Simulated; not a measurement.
# Preparing AlBO3 (R-3c) as a host crystal, part 2 of 2

Aim: the runs on the perfect crystal AlBO3 (R-3c) that a defect calculation needs first.

Plane-wave PAW DFT, PBEsol; relaxation of the host's cell and atoms (the session's first sound run).

So far. Step 3 (Dielectric tensors of the host): The principal values of the electronic dielectric tensor are 3.06, 3.35 and 3.35. The principal values of the static dielectric tensor are 8.51, 8.63 and 8.63.

## 4. Defect free supercell on its symmetric sites

This step: plane-wave PAW DFT, PBEsol; single point of the defect-free supercell.

System of this step: AlBO3 (R-3c). The cell holds 80 atoms: 16 Al, 16 B and 48 O. Its edges and angles: a = 10.516 Å, b = 10.516 Å, c = 10.516 Å, α = 50.4°, β = 50.4°, γ = 50.4°.

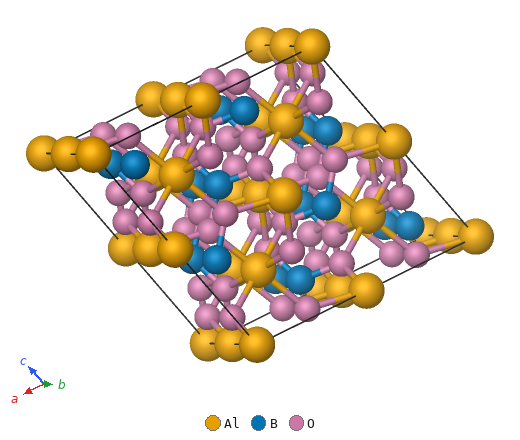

The cell of this step (aluminium orange, boron blue, oxygen pink). Bonds to atoms that aren't drawn are left out. Some periodic images of atoms are drawn too.

Contents of pristine.point/input.yaml:

```yaml
crystal:
  lattice:
    - [4.4753042491, 2.5838181129, 9.1582650571]
    - [-4.4753042491, 2.5838181129, 9.1582650571]
    - [0.0, -5.1676362259, 9.1582650571]
  atoms:
    - { symbol: Al, position: [0.0, 0.0, 0.0] }
    - { symbol: Al, position: [0.25, 0.25, 0.25] }
    - { symbol: B, position: [0.125, 0.125, 0.125] }
    - { symbol: B, position: [0.375, 0.375, 0.375] }
    - { symbol: O, position: [0.125, 0.4706316314, 0.2793683686] }
    - { symbol: O, position: [0.4706316314, 0.2793683686, 0.125] }
    - { symbol: O, position: [0.2206316314, 0.375, 0.0293683686] }
    - { symbol: O, position: [0.375, 0.0293683686, 0.2206316314] }
    - { symbol: O, position: [0.0293683686, 0.2206316314, 0.375] }
    - { symbol: O, position: [0.2793683686, 0.125, 0.4706316314] }
    - { symbol: Al, position: [0.0, 0.0, 0.5] }
    - { symbol: Al, position: [0.25, 0.25, 0.75] }
    - { symbol: B, position: [0.125, 0.125, 0.625] }
    - { symbol: B, position: [0.375, 0.375, 0.875] }
    - { symbol: O, position: [0.125, 0.4706316314, 0.7793683686] }
    - { symbol: O, position: [0.4706316314, 0.2793683686, 0.625] }
    - { symbol: O, position: [0.2206316314, 0.375, 0.5293683686] }
    - { symbol: O, position: [0.375, 0.0293683686, 0.7206316314] }
    - { symbol: O, position: [0.0293683686, 0.2206316314, 0.875] }
    - { symbol: O, position: [0.2793683686, 0.125, 0.9706316314] }
    - { symbol: Al, position: [0.0, 0.5, 0.0] }
    - { symbol: Al, position: [0.25, 0.75, 0.25] }
    - { symbol: B, position: [0.125, 0.625, 0.125] }
    - { symbol: B, position: [0.375, 0.875, 0.375] }
    - { symbol: O, position: [0.125, 0.9706316314, 0.2793683686] }
    - { symbol: O, position: [0.4706316314, 0.7793683686, 0.125] }
    - { symbol: O, position: [0.2206316314, 0.875, 0.0293683686] }
    - { symbol: O, position: [0.375, 0.5293683686, 0.2206316314] }
    - { symbol: O, position: [0.0293683686, 0.7206316314, 0.375] }
    - { symbol: O, position: [0.2793683686, 0.625, 0.4706316314] }
    - { symbol: Al, position: [0.0, 0.5, 0.5] }
    - { symbol: Al, position: [0.25, 0.75, 0.75] }
    - { symbol: B, position: [0.125, 0.625, 0.625] }
    - { symbol: B, position: [0.375, 0.875, 0.875] }
    - { symbol: O, position: [0.125, 0.9706316314, 0.7793683686] }
    - { symbol: O, position: [0.4706316314, 0.7793683686, 0.625] }
    - { symbol: O, position: [0.2206316314, 0.875, 0.5293683686] }
    - { symbol: O, position: [0.375, 0.5293683686, 0.7206316314] }
    - { symbol: O, position: [0.0293683686, 0.7206316314, 0.875] }
    - { symbol: O, position: [0.2793683686, 0.625, 0.9706316314] }
    - { symbol: Al, position: [0.5, 0.0, 0.0] }
    - { symbol: Al, position: [0.75, 0.25, 0.25] }
    - { symbol: B, position: [0.625, 0.125, 0.125] }
    - { symbol: B, position: [0.875, 0.375, 0.375] }
    - { symbol: O, position: [0.625, 0.4706316314, 0.2793683686] }
    - { symbol: O, position: [0.9706316314, 0.2793683686, 0.125] }
    - { symbol: O, position: [0.7206316314, 0.375, 0.0293683686] }
    - { symbol: O, position: [0.875, 0.0293683686, 0.2206316314] }
    - { symbol: O, position: [0.5293683686, 0.2206316314, 0.375] }
    - { symbol: O, position: [0.7793683686, 0.125, 0.4706316314] }
    - { symbol: Al, position: [0.5, 0.0, 0.5] }
    - { symbol: Al, position: [0.75, 0.25, 0.75] }
    - { symbol: B, position: [0.625, 0.125, 0.625] }
    - { symbol: B, position: [0.875, 0.375, 0.875] }
    - { symbol: O, position: [0.625, 0.4706316314, 0.7793683686] }
    - { symbol: O, position: [0.9706316314, 0.2793683686, 0.625] }
    - { symbol: O, position: [0.7206316314, 0.375, 0.5293683686] }
    - { symbol: O, position: [0.875, 0.0293683686, 0.7206316314] }
    - { symbol: O, position: [0.5293683686, 0.2206316314, 0.875] }
    - { symbol: O, position: [0.7793683686, 0.125, 0.9706316314] }
    - { symbol: Al, position: [0.5, 0.5, 0.0] }
    - { symbol: Al, position: [0.75, 0.75, 0.25] }
    - { symbol: B, position: [0.625, 0.625, 0.125] }
    - { symbol: B, position: [0.875, 0.875, 0.375] }
    - { symbol: O, position: [0.625, 0.9706316314, 0.2793683686] }
    - { symbol: O, position: [0.9706316314, 0.7793683686, 0.125] }
    - { symbol: O, position: [0.7206316314, 0.875, 0.0293683686] }
    - { symbol: O, position: [0.875, 0.5293683686, 0.2206316314] }
    - { symbol: O, position: [0.5293683686, 0.7206316314, 0.375] }
    - { symbol: O, position: [0.7793683686, 0.625, 0.4706316314] }
    - { symbol: Al, position: [0.5, 0.5, 0.5] }
    - { symbol: Al, position: [0.75, 0.75, 0.75] }
    - { symbol: B, position: [0.625, 0.625, 0.625] }
    - { symbol: B, position: [0.875, 0.875, 0.875] }
    - { symbol: O, position: [0.625, 0.9706316314, 0.7793683686] }
    - { symbol: O, position: [0.9706316314, 0.7793683686, 0.625] }
    - { symbol: O, position: [0.7206316314, 0.875, 0.5293683686] }
    - { symbol: O, position: [0.875, 0.5293683686, 0.7206316314] }
    - { symbol: O, position: [0.5293683686, 0.7206316314, 0.875] }
    - { symbol: O, position: [0.7793683686, 0.625, 0.9706316314] }
basis:
  ecutwfc: 420
  xc_grid: 2
hamiltonian:
  xc: pbesol
kpoints:
  mp_grid: { grid: [1, 1, 1] }
scf:
  occupations: { method: fermi_dirac, width: 0.01 }
  max_iter: 80
output:
  forces: true
checkpoint:
  write: "../pristine.point.run"
  compress: false
  write_wavefunctions: false
  write_every: 100000
```

Started as:

```console
> dft run input.yaml --threads 32 --pin off --max-ram 84787MiB --backend cuda --events-out ev --progress --plain --runs-dir out --max-vram 78GiB
```

Numbers of over 12 decimals in the logs are rounded to 6 here.

What it wrote:

```text
[...]
device memory: the entry about to start is reckoned to put 2.9 GiB on a device that reports 165.1 GiB free (of which the cap on the GPU budget leaves the run 78.0 GiB)
GPU FFT provider: cuFFT
GPU libraries: cuBLAS 13.8.1, cuFFT 12.4.0, cuSOLVER 12.3.2
GPU matrix products: emulated (plane waves: as basis.precision tells), large ones in fixed point in workspaces of 1.00 GiB
Crystal: 80 atoms, lattice volume = 635.403 Å³
Basis set: ecut = 420 eV, 12439 PW (Γ), exchange–correlation on 144×144×144 points (8 copies of the dense FFT grid, shifted against one another)
Bands: 272, of which v1, the nominal top of the filled ones, is band 192 counted from 1 (191 counted from 0)
Symmetry: 96 space group operations
[...]
k-points: 1
[...]
GPU buffer pool allocated for 373248 grid points (all kernels)
GPU transforms: local potential and band sums: pruned to the plane-wave sphere, on 72×72×72
[...]
SCF iter   1: F=—  HF=-37855.672716 eV  |Δ(HF+E_count)|=         —  Δρ=1.40e-2  dr2=9.01e-1  Hψ=1162
[...]
SCF iter   6: F=-37855.393596 eV  HF=-37855.393596 eV  |Δ(HF+E_count)|=   7.94e-7  Δρ=2.13e-6  dr2=2.83e-8  Hψ=754
SCF 1 converged in 6 iterations: F = -37855.393596 eV  dr2 = 2.83e-8
[...]
SCF converged after 6 iterations
Free energy (F): -37855.393596 eV
[...]
Internal energy: -37855.393596 eV  (E = F + TS)
E sigma→0 (E₀):  -37855.393596 eV
Fermi energy:    10.224665 eV
[...]
--- Forces (eV/Å), atoms counted from 1 ---
  atom   1  Al    -0.00000000     0.00000000     0.00000000
  atom   2  Al    -0.00000000    -0.00000000     0.00000000
  atom   3  B     -0.00000000    -0.00000000     0.00000000
  atom   4  B      0.00000000    -0.00000000    -0.00000000
  atom   5  O      0.01466215    -0.02539559    -0.00000000
  atom   6  O     -0.02932430     0.00000000    -0.00000000
  [... 74 more lines of this table ...]
  max |Σ_I F_I| component: 6.42e-17 eV/Å
```

Wall time 1 s (1 × NVIDIA GB200 with 32 threads of Arm Neoverse V2, shared host); peak memory 1.1 GiB.

## 5. Defect free supercell relaxed from displaced atoms

This step: plane-wave PAW DFT, PBEsol; relaxation of the defect-free supercell from random displacements, a test of the host's stability.

pristine.rattled/input.yaml, as its differences from pristine.point/input.yaml of step 4:

```diff
@@ -98,4 +98,8 @@
   forces: true
+relax:
+  f_tol: 0.015
+  max_steps: 120
+  random_displacement: { amplitude: 0.06, seed: 4208 }
 checkpoint:
-  write: "../pristine.point.run"
+  write: "../pristine.rattled.run"
   compress: false
```

What it wrote:

```text
[...]
GPU FFT provider: cuFFT
GPU libraries: cuBLAS 13.8.1, cuFFT 12.4.0, cuSOLVER 12.3.2
[...]
Crystal: 80 atoms, lattice volume = 635.403 Å³
Basis set: ecut = 420 eV, 12439 PW (Γ), exchange–correlation on 144×144×144 points (8 copies of the dense FFT grid, shifted against one another)
Bands: 272, of which v1, the nominal top of the filled ones, is band 192 counted from 1 (191 counted from 0)
Symmetry: 1 space group operations
k-points: 1
[...]
GPU buffer pool allocated for 373248 grid points (all kernels)
[...]
SCF iter   1: F=—  HF=-37851.609789 eV  |Δ(HF+E_count)|=         —  Δρ=1.40e-2  dr2=8.97e-1  Hψ=1317
[...]
SCF iter   6: F=-37851.329928 eV  HF=-37851.329928 eV  |Δ(HF+E_count)|=   3.68e-6  Δρ=1.60e-5  dr2=9.47e-7  Hψ=820
SCF 1 converged in 6 iterations: F = -37851.329928 eV  dr2 = 9.47e-7
[...]
relax step   1: F+E_penalty+E_count = -37851.32992826 eV  Δ(F+E_penalty+E_count) = +0.000e0 eV  max|allowed force component| = 6.241e0 eV/Å  Δτ_max = 0.0000 Å  (6 SCF iters, dr2 threshold 5.63e-6 eV, accepted)
[...]
relax step   2: F+E_penalty+E_count = -37854.14750878 eV  Δ(F+E_penalty+E_count) = -2.818e0 eV  max|allowed force component| = 3.075e0 eV/Å  Δτ_max = 0.0757 Å  (6 SCF iters, dr2 threshold 1.00e-4 eV, accepted)
relax step   3: F+E_penalty+E_count = -37855.39251459 eV  Δ(F+E_penalty+E_count) = -1.245e0 eV  max|allowed force component| = 3.550e-2 eV/Å  Δτ_max = 0.0562 Å  (6 SCF iters, dr2 threshold 1.00e-4 eV, accepted)
relax step   4: F+E_penalty+E_count = -37855.39251922 eV  Δ(F+E_penalty+E_count) = -4.627e-6 eV  max|allowed force component| = 3.546e-2 eV/Å  Δτ_max = 0.0000 Å  (4 SCF iters, accepted)
SCF iter   1: F=—  HF=-37855.392460 eV  |Δ(HF+E_count)|=         —  Δρ=4.73e-4  dr2=8.81e-4  Hψ=517
[...]
SCF iter   5: F=-37855.394015 eV  HF=-37855.394015 eV  |Δ(HF+E_count)|=   4.28e-8  Δρ=4.00e-6  dr2=7.34e-8  Hψ=795
SCF 5 converged in 5 iterations: F = -37855.394015 eV  dr2 = 7.34e-8
relax step   5: F+E_penalty+E_count = -37855.39401469 eV  Δ(F+E_penalty+E_count) = -1.495e-3 eV  max|allowed force component| = 7.854e-4 eV/Å  Δτ_max = 0.0044 Å  (5 SCF iters, accepted)
SCF converged after 5 iterations
Free energy (F): -37855.394015 eV
[...]
Internal energy: -37855.394015 eV  (E = F + TS)
E sigma→0 (E₀):  -37855.394015 eV
Fermi energy:    10.221780 eV
[...]
--- Forces (eV/Å), atoms counted from 1 ---
  atom   1  Al     0.00039840    -0.00023736    -0.00007710
  atom   2  Al     0.00065838    -0.00009736     0.00019561
  atom   3  B     -0.00037910    -0.00047714     0.00023971
  atom   4  B      0.00002294     0.00003875    -0.00018129
  atom   5  O     -0.00051110    -0.00029631     0.00012042
  atom   6  O      0.00024797    -0.00027916    -0.00002277
  [... 74 more lines of this table ...]
  max |Σ_I F_I| component: 5.56e-5 eV/Å
--- Relaxed structure (5 steps of the walk, 5 accepted, 0 SCFs on fresh bases) ---
  F+E_penalty+E_count = -37855.39401469 eV   max|allowed force component| = 7.854e-4 eV/Å
  atoms:
    - { symbol: Al, position: [-0.001016, 0.000454, -9.840986641397001e-6] }
    - { symbol: Al, position: [0.248980, 0.250457, 0.249988] }
    - { symbol: B, position: [0.123992, 0.125442, 0.124992] }
    - { symbol: B, position: [0.373985, 0.375448, 0.374991] }
    - { symbol: O, position: [0.123992, 0.471017, 0.279420] }
    - { symbol: O, position: [0.469548, 0.279890, 0.124986] }
  [... 74 more lines of this table ...]
```

Wall time 2.3 s (1 × NVIDIA GB200 with 32 threads); peak memory 1.1 GiB; 13 s of CPU time.

Step by step:

```
step  energy less that of the first step (eV)  largest force component (eV/Å)
   1                                   0.0000                          6.2413
   2                                  -2.8176                          3.0754
   3                                  -4.0626                          0.0355
   4                                  -4.0626                          0.0355
   5                                  -4.0641                          0.0008
```

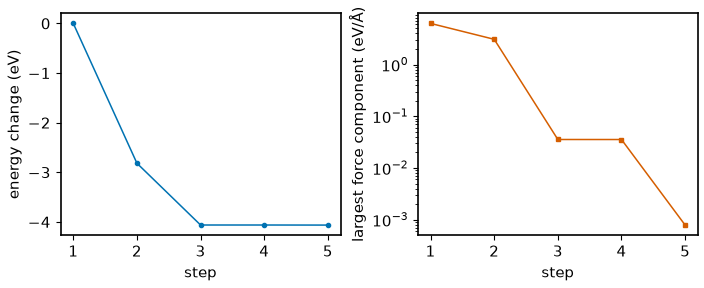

Energy and largest force along the relaxation.

The relaxation ends 51 meV an atom lower than the displaced start, with a largest force component of 7.8e-4 eV/Å.

## 6. What came out

- primitive cell vectors, lengths: 5.258, 5.258, 5.258 Å
- electronic dielectric constant: principal values (3.06, 3.35, 3.35)
- static dielectric constant: principal values (8.51, 8.63, 8.63)
- gap on the k-mesh of the response run (PBEsol): 5.82 eV
- symmetric supercell less the displaced and relaxed one: 0.000 eV

What this shows: Step 5: The energy fell by 4.064 eV from the randomly displaced start; the atoms end within 0.005 Å of the sites as typed, once the mean shift is taken out. The displaced cell ends within 0.01 eV of the symmetric one, so no lower structure shows in this supercell. The k-mesh can miss the band edges, so this gap is an upper bound at this level. All at zero temperature.

[Logs are printed without paths, hosts, clocks, repeated set-up lines and the standing remarks that a program may print on its own settings, such as how far it seeks lower states.]

[Hosts, paths, dates, database ids (printed as entryN), source tags and the programs' standing remarks are cut or masked in the printed files.]

[Runs of the host that timed out are not shown.]

[For some hosts the program warned that the k-mesh of the response run may be too coarse for force constants and the static dielectric constant; such warnings are not always shown.]
